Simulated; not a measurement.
# Run report: EuPdSi, geometry relaxation (part 1 of 6)

The run: geometry relaxation of EuPdSi (disordered cell, 18 atoms in the cell). Method and program: DFT PBEsol, scalar-relativistic, plane waves, PAW, spin-polarised.

The structure derives from a Materials Project entry. It belongs to a series of runs on one base structure; here: the quenched cell relaxed, volume free. Figures and captions count atoms from 1; the log counts them from 0 in places.

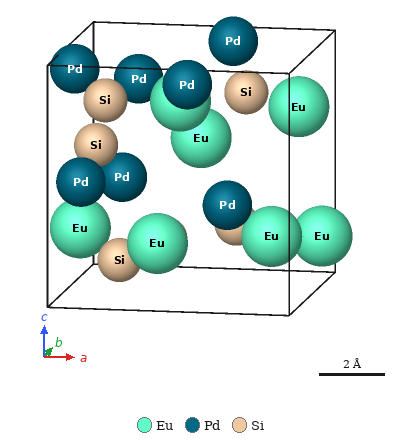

Figure 1. The structure as given in the input (spheres-only view of the cell of the calculation, seen slightly off an axis). An atom can appear more than once, as a periodic image.

## Input
```yaml
crystal:
  lattice:
    - [7.6151448876, 0.0, 0.0]
    - [0.0, 7.6151448876, 0.0]
    - [0.0, 0.0, 7.6151448876]
  atoms:
    - { symbol: Eu, position: [0.8920519271, 0.777056591, 0.7204426206], spin: 7.38 }
    - { symbol: Eu, position: [0.479682801, 0.3723041001, 0.8023879632], spin: 7.38 }
    - { symbol: Eu, position: [0.4073561854, 0.250601403, 0.2329397715], spin: 7.38 }
    - { symbol: Eu, position: [0.4595202137, 0.9269693476, 0.5510305452], spin: 7.38 }
    - { symbol: Eu, position: [0.9688937977, 0.8775772425, 0.1702379896], spin: 7.38 }
    - { symbol: Eu, position: [0.8485388868, 0.4171689849, 0.2472369429], spin: 7.38 }
    - { symbol: Pd, position: [0.1281411633, 0.0548450037, 0.5123378351] }
    - { symbol: Pd, position: [0.5845929577, 0.9685709973, 0.9458500112] }
    - { symbol: Pd, position: [0.2395729573, 0.72229401, 0.823333446] }
    - { symbol: Pd, position: [0.7254922507, 0.1002848248, 0.4287537342] }
    - { symbol: Pd, position: [0.1904398134, 0.6284994125, 0.4317807059] }
    - { symbol: Pd, position: [0.0590810682, 0.282836096, 0.9368893175] }
    - { symbol: Si, position: [0.1373698784, 0.3351675843, 0.6153551087] }
    - { symbol: Si, position: [0.3298120013, 0.8296643145, 0.1467810556] }
    - { symbol: Si, position: [0.2331655689, 0.0351059935, 0.8570248908] }
    - { symbol: Si, position: [0.625800011, 0.8206845024, 0.2201352787] }
    - { symbol: Si, position: [0.7904705487, 0.1702701846, 0.8850510054] }
    - { symbol: Si, position: [0.193923421, 0.5481442537, 0.1040712758] }
basis:
  ecutwfc: 420
kpoints:
  mp_grid: { grid: [1, 1, 1] }
hamiltonian:
  xc: pbesol
scf:
  occupations: { method: gaussian, width: 0.05 }
  lower_state_search: "off"
output:
  forces: true
  stress: true
  eigenvalues: true
  populations: true
magnetization:
  spin_polarized: true
relax:
  adjacent_minimum: "off"
  f_tol: 0.05
  max_steps: 45
  cell: { stress_tol: 0.3, fix: [shape] }
```

Machine: 8 threads of Arm Neoverse V1, 24 GiB of memory available, shared host.

Launch command:
```bash
dft run input.yaml --threads 8 --pin off --max-ram 14336MiB --backend cpu --events-out ev --progress --plain --runs-dir out
```

## The program's output
```
Eu: projections on atomic orbitals take those of the free atom [Kr 4d10] 4f7 5s2 5p6 5d0 6s2, of charge +0.00 (hamiltonian.pseudopotentials.projection_atoms); the dataset's partial waves leave at most 1.0e-3 of an orbital's norm unspanned inside its sphere
Engine: dft, aarch64-unknown-linux-gnu
Pseudopotentials: kind: paw
Pseudopotential: Eu, paw, valence charge 17, recommended cutoff 420 eV (normal), Eu.paw
Pseudopotential: Pd, paw, valence charge 18, recommended cutoff 420 eV (normal), Pd.paw
Pseudopotential: Si, paw, valence charge 4, recommended cutoff 420 eV (normal), Si.paw
Functional definition: PBEsol
  exchange = pbesol_x
  correlation = pbesol_c
Crystal: 18 atoms, lattice volume = 441.606 Å³
Basis set: ecut = 420 eV, 8601 PW (Γ), exchange–correlation on 108×108×108 points (8 copies of the dense FFT grid, shifted against one another)
Bands: 167, of which v1, the nominal top of the filled ones, is band 117 counted from 1 (116 counted from 0)
Symmetry: 1 space group operations
Space group: P1 (ITA 1), of the structure as read, at distance tolerance 7.6e-5 Å
Magnetic group: BNS 1.1 (UNI 1), of the structure as read, at distance tolerance 7.6e-5 Å
k-points: 1
Non-local potential: Eu, projectors of the file, l = 0: 3, l = 1: 2, l = 2: 2, l = 3: 3
Non-local potential: Pd, projectors of the file, l = 0: 2, l = 1: 2, l = 2: 2, l = 3: 1
Non-local potential: Si, projectors of the file, l = 0: 2, l = 1: 2, l = 2: 2
PAW form: soft (Blöchl's): semilocal exchange-correlation on the pseudo side does not see the compensation charge
PAW frozen core: Eu, regenerated for the run's functional, and the local potential with it (the file was generated under x = pbe(κ = 0.804, μ = 0.2195149727645171), c = pbe(β = 0.06672455060314922))
PAW frozen core: Pd, regenerated for the run's functional, and the local potential with it (the file was generated under x = pbe(κ = 0.804, μ = 0.2195149727645171), c = pbe(β = 0.06672455060314922))
PAW frozen core: Si, regenerated for the run's functional, and the local potential with it (the file was generated under x = pbe(κ = 0.804, μ = 0.2195149727645171), c = pbe(β = 0.06672455060314922))
PAW one-centre angular grid: Eu, 590 points (default); XC on 64 Gauss nodes
PAW one-centre angular grid: Pd, 590 points (default); XC on 64 Gauss nodes
PAW one-centre angular grid: Si, 110 points (default); XC on 64 Gauss nodes
Initial density: superposition of atomic densities (chi_scale 0.1, normalization cell)
Starting moments: Σ|m| = 44.28 μB on 6 of 18 sites
Initial wavefunctions: pseudopotential atomic-orbital guess
Functional: x = pbesol(κ = 0.804, μ = 0.12345679012345678), c = pbesol(β = 0.046)
SCF iter   1: F=—  HF=-97183.261306 eV  |F-HF|=—  |Δ(HF+E_count)|=         —  Δρ=2.54e-1 (↑2.54e-1 ↓1.67e-1)  dr2=4.85e2  dr2_m=1.26e2  M=43.184 μB ∫|m|=45.230 μB  β_m=0.30  ethr=3.10e-3  ⟨swp⟩=6.5  Hψ=1316  notcnv=0
preconditioner: auto → Kerker (q_TF=auto, 2.454 Å⁻¹)  [metal: Δε(μ)=0.034 eV  Ē_g=8.004 eV  σ=0.050 eV  W_gap=0.34  n_scr=92 (ndim 8)  ℏωp=23.3 eV  f_vac=0.004  D(μ)=45.79/eV (n_scr^D=618)]
spin=Collinear: Kerker preconditioning applied to the charge; magnetization (m = ρ↑ − ρ↓) channel mixes plain (no charge-response kernel on spin).
SCF iter   2: F=—  HF=-97189.161160 eV  |F-HF|=—  |Δ(HF+E_count)|=    5.90e0  Δρ=3.55e-1 (↑3.55e-1 ↓1.42e-1)  dr2=9.22e2  dr2_m=1.15e2  M=33.935 μB ∫|m|=34.659 μB  β_m=0.30  ethr=3.10e-3  ⟨swp⟩=5.0  Hψ=910  notcnv=0  defer=42
preconditioner: auto → Resta (q_TF=auto, 2.454 Å⁻¹)  ε∞=7.0  [insulator: Δε(μ)=0.059 eV  Ē_g=9.525 eV  σ=0.050 eV  W_gap=0.60  n_scr=92 (ndim 8)  ℏωp=23.3 eV  f_vac=0.004  D(μ)=18.00/eV (n_scr^D=146)  ε∞_Penn≈7.0]
spin=Collinear: Resta preconditioning applied to the charge; magnetization (m = ρ↑ − ρ↓) channel mixes plain (no charge-response kernel on spin).
SCF iter   3: F=—  HF=-97257.915034 eV  |F-HF|=—  |Δ(HF+E_count)|=    6.88e1  Δρ=4.70e-1 (↑4.70e-1 ↓3.63e-1)  dr2=3.17e3  dr2_m=1.80e2  M=10.002 μB ∫|m|=11.259 μB  β_m=0.30  ethr=3.10e-3  ⟨swp⟩=4.0  Hψ=975  notcnv=0  defer=43
SCF iter   4: F=—  HF=-97181.108824 eV  |F-HF|=—  |Δ(HF+E_count)|=    7.68e1  Δρ=4.46e-1 (↑3.47e-1 ↓4.46e-1)  dr2=2.61e3  dr2_m=1.78e2  M=11.934 μB ∫|m|=12.528 μB  β_m=0.30  ethr=3.10e-3  ⟨swp⟩=4.0  Hψ=836  notcnv=0  defer=48
SCF iter   5: F=—  HF=-97166.924743 eV  |F-HF|=—  |Δ(HF+E_count)|=    1.42e1  Δρ=3.27e-1 (↑2.90e-1 ↓3.27e-1)  dr2=1.43e3  dr2_m=1.33e2  M=21.327 μB ∫|m|=22.366 μB  β_m=0.30  ethr=3.10e-3  ⟨swp⟩=4.0  Hψ=824  notcnv=0  defer=46
SCF iter   6: F=—  HF=-97159.777650 eV  |F-HF|=—  |Δ(HF+E_count)|=    7.15e0  Δρ=2.83e-1 (↑2.71e-1 ↓2.83e-1)  dr2=1.12e3  dr2_m=1.16e2  M=27.480 μB ∫|m|=28.018 μB  β_m=0.30  ethr=3.10e-3  ⟨swp⟩=4.5  Hψ=735  notcnv=0  defer=45
SCF iter   7: F=—  HF=-97155.995666 eV  |F-HF|=—  |Δ(HF+E_count)|=    3.78e0  Δρ=3.07e-1 (↑3.07e-1 ↓1.75e-1)  dr2=7.28e2  dr2_m=1.25e2  M=31.256 μB ∫|m|=31.711 μB  β_m=0.30  ethr=3.10e-3  ⟨swp⟩=3.5  Hψ=696  notcnv=0  defer=48
SCF iter   8: F=—  HF=-97161.320725 eV  |F-HF|=—  |Δ(HF+E_count)|=    5.33e0  Δρ=2.55e-1 (↑2.24e-1 ↓2.55e-1)  dr2=1.06e3  dr2_m=3.76e1  M=25.118 μB ∫|m|=25.959 μB  β_m=0.30  ethr=3.10e-3  ⟨swp⟩=3.5  Hψ=674  notcnv=0  defer=52
SCF iter   9: F=—  HF=-97154.698222 eV  |F-HF|=—  |Δ(HF+E_count)|=    6.62e0  Δρ=2.49e-1 (↑2.49e-1 ↓1.57e-1)  dr2=1.58e2  dr2_m=1.47e2  M=37.951 μB ∫|m|=38.442 μB  β_m=0.30  ethr=3.10e-3  ⟨swp⟩=3.0  Hψ=838  notcnv=0  defer=45
SCF iter  10: F=—  HF=-97158.712461 eV  |F-HF|=—  |Δ(HF+E_count)|=    4.01e0  Δρ=1.75e-1 (↑1.75e-1 ↓1.32e-1)  dr2=1.03e1  dr2_m=9.53e1  M=42.840 μB ∫|m|=43.104 μB  β_m=1.00  ethr=3.10e-3  ⟨swp⟩=4.0  Hψ=831  notcnv=0  defer=45
SCF iter  11: F=—  HF=-97148.696208 eV  |F-HF|=—  |Δ(HF+E_count)|=    1.00e1  Δρ=3.67e-2 (↑3.67e-2 ↓8.77e-3)  dr2=6.15e0  dr2_m=1.67e0  M=42.821 μB ∫|m|=43.332 μB  β_m=0.30  ethr=3.10e-3  ⟨swp⟩=3.0  Hψ=810  notcnv=0  defer=50
SCF iter  12: F=—  HF=-97157.561097 eV  |F-HF|=—  |Δ(HF+E_count)|=    8.86e0  Δρ=2.88e-2 (↑2.88e-2 ↓5.80e-3)  dr2=4.34e0  dr2_m=8.88e-1  M=42.848 μB ∫|m|=43.318 μB  β_m=0.30  ethr=2.63e-3  ⟨swp⟩=3.5  Hψ=452  notcnv=0  defer=50
Mixer restart at iter 12: flushing history
spin-set hold released at iteration 12 (site moments contracting): the magnetisation degrees of freedom join the quasi-Newton model from the next iteration; the mixer history was flushed
SCF iter  13: F=—  HF=-97160.675913 eV  |F-HF|=—  |Δ(HF+E_count)|=    3.11e0  Δρ=5.65e-2 (↑5.65e-2 ↓3.49e-3)  dr2=1.74e1  dr2_m=3.34e0  M=41.911 μB ∫|m|=42.377 μB  β_m=0.41  ethr=1.85e-3  ⟨swp⟩=4.0  Hψ=714  notcnv=0  defer=49
SCF iter  14: F=—  HF=-97169.104468 eV  |F-HF|=—  |Δ(HF+E_count)|=    8.43e0  Δρ=2.83e-1 (↑2.83e-1 ↓1.77e-1)  dr2=7.35e2  dr2_m=9.92e1  M=31.885 μB ∫|m|=32.756 μB  β_m=0.20  ethr=1.85e-3  ⟨swp⟩=7.0  Hψ=1112  notcnv=0  defer=42  recentre
SCF iter  15: F=—  HF=-97163.457742 eV  |F-HF|=—  |Δ(HF+E_count)|=    5.65e0  Δρ=4.34e-2 (↑4.34e-2 ↓7.41e-3)  dr2=8.27e0  dr2_m=2.31e0  M=42.603 μB ∫|m|=43.076 μB  β_m=0.20  ethr=1.85e-3  ⟨swp⟩=5.5  Hψ=972  notcnv=0  defer=51
SCF iter  16: F=—  HF=-97163.876357 eV  |F-HF|=—  |Δ(HF+E_count)|=   4.19e-1  Δρ=3.64e-2 (↑3.64e-2 ↓1.07e-2)  dr2=5.43e0  dr2_m=1.83e0  M=43.361 μB ∫|m|=43.725 μB  β_m=0.26  ethr=1.85e-3  ⟨swp⟩=5.5  Hψ=549  notcnv=0  defer=49
SCF iter  17: F=—  HF=-97165.718916 eV  |F-HF|=—  |Δ(HF+E_count)|=    1.84e0  Δρ=2.22e-1 (↑2.22e-1 ↓1.54e-2)  dr2=2.75e2  dr2_m=5.04e1  M=38.000 μB ∫|m|=38.668 μB  β_m=0.15  ethr=1.85e-3  ⟨swp⟩=4.0  Hψ=624  notcnv=0  defer=46  recentre
SCF iter  18: F=—  HF=-97164.361535 eV  |F-HF|=—  |Δ(HF+E_count)|=    1.36e0  Δρ=1.15e-1 (↑1.15e-1 ↓1.26e-2)  dr2=8.90e1  dr2_m=1.08e1  M=40.023 μB ∫|m|=40.694 μB  β_m=0.11  ethr=1.85e-3  ⟨swp⟩=4.5  Hψ=707  notcnv=0  defer=50
SCF iter  19: F=—  HF=-97163.962781 eV  |F-HF|=—  |Δ(HF+E_count)|=   3.99e-1  Δρ=3.59e-2 (↑3.59e-2 ↓1.38e-2)  dr2=4.73e0  dr2_m=2.07e0  M=43.459 μB ∫|m|=43.830 μB  β_m=0.11  ethr=1.85e-3  ⟨swp⟩=4.0  Hψ=684  notcnv=0  defer=43
SCF iter  20: F=—  HF=-97163.672982 eV  |F-HF|=—  |Δ(HF+E_count)|=   2.90e-1  Δρ=3.23e-2 (↑3.23e-2 ↓1.24e-2)  dr2=3.96e0  dr2_m=1.67e0  M=43.021 μB ∫|m|=43.424 μB  β_m=0.11  ethr=1.85e-3  ⟨swp⟩=4.0  Hψ=445  notcnv=0  defer=43
SCF iter  21: F=—  HF=-97163.525731 eV  |F-HF|=—  |Δ(HF+E_count)|=   1.47e-1  Δρ=2.48e-2 (↑2.48e-2 ↓1.15e-2)  dr2=2.31e0  dr2_m=1.07e0  M=43.415 μB ∫|m|=43.776 μB  β_m=0.06  ethr=1.69e-3  ⟨swp⟩=2.0  Hψ=421  notcnv=0  defer=43
SCF iter  22: F=—  HF=-97163.408937 eV  |F-HF|=—  |Δ(HF+E_count)|=   1.17e-1  Δρ=1.97e-2 (↑1.97e-2 ↓9.26e-3)  dr2=1.04e0  dr2_m=7.57e-1  M=43.307 μB ∫|m|=43.691 μB  β_m=0.16  ethr=9.86e-4  ⟨swp⟩=4.0  Hψ=570  notcnv=0  defer=40
SCF iter  23: F=—  HF=-97163.536331 eV  |F-HF|=—  |Δ(HF+E_count)|=   1.27e-1  Δρ=4.84e-2 (↑4.84e-2 ↓4.49e-3)  dr2=1.23e1  dr2_m=2.47e0  M=41.834 μB ∫|m|=42.441 μB  β_m=0.17  ethr=4.45e-4  ⟨swp⟩=5.5  Hψ=742  notcnv=0  defer=45  recentre
SCF iter  24: F=—  HF=-97163.418848 eV  |F-HF|=—  |Δ(HF+E_count)|=   1.17e-1  Δρ=2.32e-2 (↑2.32e-2 ↓5.78e-3)  dr2=2.31e0  dr2_m=7.23e-1  M=42.338 μB ∫|m|=42.908 μB  β_m=0.25  ethr=4.45e-4  ⟨swp⟩=5.5  Hψ=405  notcnv=0  defer=45
SCF iter  25: F=—  HF=-97163.572509 eV  |F-HF|=—  |Δ(HF+E_count)|=   1.54e-1  Δρ=4.15e-2 (↑4.15e-2 ↓3.70e-3)  dr2=8.98e0  dr2_m=1.86e0  M=42.005 μB ∫|m|=42.683 μB  β_m=0.23  ethr=4.45e-4  ⟨swp⟩=3.5  Hψ=442  notcnv=0  defer=45  recentre
SCF iter  26: F=—  HF=-97163.582892 eV  |F-HF|=—  |Δ(HF+E_count)|=   1.04e-2  Δρ=2.99e-2 (↑2.99e-2 ↓4.46e-3)  dr2=4.04e0  dr2_m=1.07e0  M=41.989 μB ∫|m|=42.609 μB  β_m=0.35  ethr=4.45e-4  ⟨swp⟩=4.5  Hψ=635  notcnv=0  defer=45
SCF iter  27: F=—  HF=-97163.563562 eV  |F-HF|=—  |Δ(HF+E_count)|=   1.93e-2  Δρ=4.98e-2 (↑4.98e-2 ↓2.89e-3)  dr2=1.44e1  dr2_m=2.32e0  M=41.766 μB ∫|m|=42.320 μB  β_m=0.24  ethr=4.45e-4  ⟨swp⟩=5.0  Hψ=843  notcnv=0  defer=48  recentre
SCF iter  28: F=—  HF=-97163.619042 eV  |F-HF|=—  |Δ(HF+E_count)|=   5.55e-2  Δρ=2.79e-2 (↑2.79e-2 ↓2.68e-3)  dr2=3.94e0  dr2_m=8.94e-1  M=42.127 μB ∫|m|=42.827 μB  β_m=0.27  ethr=4.45e-4  ⟨swp⟩=4.5  Hψ=842  notcnv=0  defer=50
SCF iter  29: F=—  HF=-97163.717835 eV  |F-HF|=—  |Δ(HF+E_count)|=   9.88e-2  Δρ=4.12e-2 (↑4.12e-2 ↓1.18e-3)  dr2=9.32e0  dr2_m=1.76e0  M=41.936 μB ∫|m|=42.599 μB  β_m=0.42  ethr=4.45e-4  ⟨swp⟩=4.0  Hψ=606  notcnv=0  defer=50
SCF iter  30: F=—  HF=-97163.675527 eV  |F-HF|=—  |Δ(HF+E_count)|=   4.23e-2  Δρ=2.26e-2 (↑2.26e-2 ↓9.47e-4)  dr2=2.71e0  dr2_m=5.48e-1  M=42.064 μB ∫|m|=42.780 μB  β_m=0.34  ethr=4.45e-4  ⟨swp⟩=4.5  Hψ=571  notcnv=0  defer=48
SCF iter  31: F=—  HF=-97163.630860 eV  |F-HF|=—  |Δ(HF+E_count)|=   4.47e-2  Δρ=3.27e-2 (↑3.27e-2 ↓8.98e-4)  dr2=5.56e0  dr2_m=1.10e0  M=42.204 μB ∫|m|=42.849 μB  β_m=0.23  ethr=4.45e-4  ⟨swp⟩=5.5  Hψ=637  notcnv=0  defer=49
SCF iter  32: F=—  HF=-97163.526593 eV  |F-HF|=—  |Δ(HF+E_count)|=   1.04e-1  Δρ=1.62e-2 (↑1.62e-2 ↓1.87e-3)  dr2=1.27e0  dr2_m=3.07e-1  M=42.800 μB ∫|m|=43.294 μB  β_m=0.16  ethr=4.45e-4  ⟨swp⟩=4.5  Hψ=636  notcnv=0  defer=48
SCF iter  33: F=—  HF=-97163.454157 eV  |F-HF|=—  |Δ(HF+E_count)|=   7.24e-2  Δρ=1.13e-2 (↑1.13e-2 ↓9.66e-4)  dr2=6.04e-1  dr2_m=1.47e-1  M=42.706 μB ∫|m|=43.222 μB  β_m=0.20  ethr=4.45e-4  ⟨swp⟩=3.0  Hψ=560  notcnv=0  defer=49
SCF iter  34: F=—  HF=-97163.402217 eV  |F-HF|=—  |Δ(HF+E_count)|=   5.19e-2  Δρ=7.76e-3 (↑7.76e-3 ↓7.75e-4)  dr2=2.91e-1  dr2_m=6.88e-2  M=42.599 μB ∫|m|=43.127 μB  β_m=0.45  ethr=2.58e-4  ⟨swp⟩=7.0  Hψ=448  notcnv=0  defer=50
SCF iter  35: F=—  HF=-97163.395803 eV  |F-HF|=—  |Δ(HF+E_count)|=   6.41e-3  Δρ=4.84e-3 (↑4.84e-3 ↓5.87e-4)  dr2=1.12e-1  dr2_m=2.48e-2  M=42.795 μB ∫|m|=43.285 μB  β_m=0.36  ethr=1.24e-4  ⟨swp⟩=4.0  Hψ=432  notcnv=0  defer=48
SCF iter  36: F=—  HF=-97163.391618 eV  |F-HF|=—  |Δ(HF+E_count)|=   4.18e-3  Δρ=4.02e-3 (↑4.02e-3 ↓3.12e-4)  dr2=8.34e-2  dr2_m=1.62e-2  M=42.629 μB ∫|m|=43.136 μB  β_m=0.27  ethr=4.78e-5  ⟨swp⟩=4.5  Hψ=626  notcnv=0  defer=48
SCF iter  37: F=—  HF=-97163.390643 eV  |F-HF|=—  |Δ(HF+E_count)|=   9.75e-4  Δρ=2.88e-3 (↑2.88e-3 ↓2.74e-4)  dr2=4.69e-2  dr2_m=8.64e-3  M=42.719 μB ∫|m|=43.227 μB  β_m=0.23  ethr=3.57e-5  ⟨swp⟩=5.5  Hψ=417  notcnv=0  defer=48
SCF iter  38: F=—  HF=-97163.388228 eV  |F-HF|=—  |Δ(HF+E_count)|=   2.41e-3  Δρ=8.80e-4 (↑8.80e-4 ↓1.70e-4)  dr2=3.45e-3  dr2_m=8.87e-4  M=42.672 μB ∫|m|=43.188 μB  β_m=0.43  ethr=2.00e-5  ⟨swp⟩=2.5  Hψ=370  notcnv=0  defer=48
SCF iter  39: F=—  HF=-97163.388276 eV  |F-HF|=—  |Δ(HF+E_count)|=   4.78e-5  Δρ=7.87e-4 (↑7.87e-4 ↓1.39e-4)  dr2=3.78e-3  dr2_m=6.11e-4  M=42.676 μB ∫|m|=43.195 μB  β_m=0.39  ethr=1.48e-6  ⟨swp⟩=4.5  Hψ=397  notcnv=0  defer=48
SCF iter  40: F=—  HF=-97163.388235 eV  |F-HF|=—  |Δ(HF+E_count)|=   4.11e-5  Δρ=1.00e-3 (↑1.00e-3 ↓8.45e-5)  dr2=5.49e-3  dr2_m=1.02e-3  M=42.624 μB ∫|m|=43.155 μB  β_m=0.24  ethr=1.48e-6  ⟨swp⟩=3.5  Hψ=342  notcnv=0  defer=48
SCF iter  41: F=—  HF=-97163.388128 eV  |F-HF|=—  |Δ(HF+E_count)|=   1.07e-4  Δρ=2.63e-4 (↑2.63e-4 ↓6.12e-5)  dr2=3.06e-4  dr2_m=8.15e-5  M=42.630 μB ∫|m|=43.160 μB  β_m=0.35  ethr=1.48e-6  ⟨swp⟩=1.5  Hψ=347  notcnv=0  defer=48
SCF iter  42: F=—  HF=-97163.388175 eV  |F-HF|=—  |Δ(HF+E_count)|=   4.64e-5  Δρ=3.88e-4 (↑3.88e-4 ↓3.70e-5)  dr2=8.59e-4  dr2_m=1.53e-4  M=42.633 μB ∫|m|=43.164 μB  β_m=0.35  ethr=1.31e-7  ⟨swp⟩=1.5  Hψ=319  notcnv=0  defer=48
SCF iter  43: F=—  HF=-97163.388164 eV  |F-HF|=—  |Δ(HF+E_count)|=   1.08e-5  Δρ=4.64e-4 (↑4.64e-4 ↓4.11e-5)  dr2=1.13e-3  dr2_m=2.20e-4  M=42.649 μB ∫|m|=43.175 μB  β_m=0.23  ethr=1.31e-7  ⟨swp⟩=1.5  Hψ=323  notcnv=0  defer=48
SCF iter  44: F=—  HF=-97163.388169 eV  |F-HF|=—  |Δ(HF+E_count)|=   4.94e-6  Δρ=2.79e-4 (↑2.79e-4 ↓2.66e-5)  dr2=4.03e-4  dr2_m=8.04e-5  M=42.641 μB ∫|m|=43.170 μB  β_m=0.20  ethr=1.31e-7  ⟨swp⟩=1.5  Hψ=287  notcnv=0  defer=48
SCF iter  45: F=—  HF=-97163.388152 eV  |F-HF|=—  |Δ(HF+E_count)|=   1.64e-5  Δρ=1.10e-4 (↑1.10e-4 ↓1.82e-5)  dr2=6.12e-5  dr2_m=1.37e-5  M=42.635 μB ∫|m|=43.166 μB  β_m=0.17  ethr=1.31e-7  ⟨swp⟩=1.0  Hψ=286  notcnv=0  defer=48
```

Cost: the PBEsol cell relaxation behind this (18 atoms in its input) took 3 min on 8 threads of Arm Neoverse V1. The machine was shared with other jobs. The program was a development build.
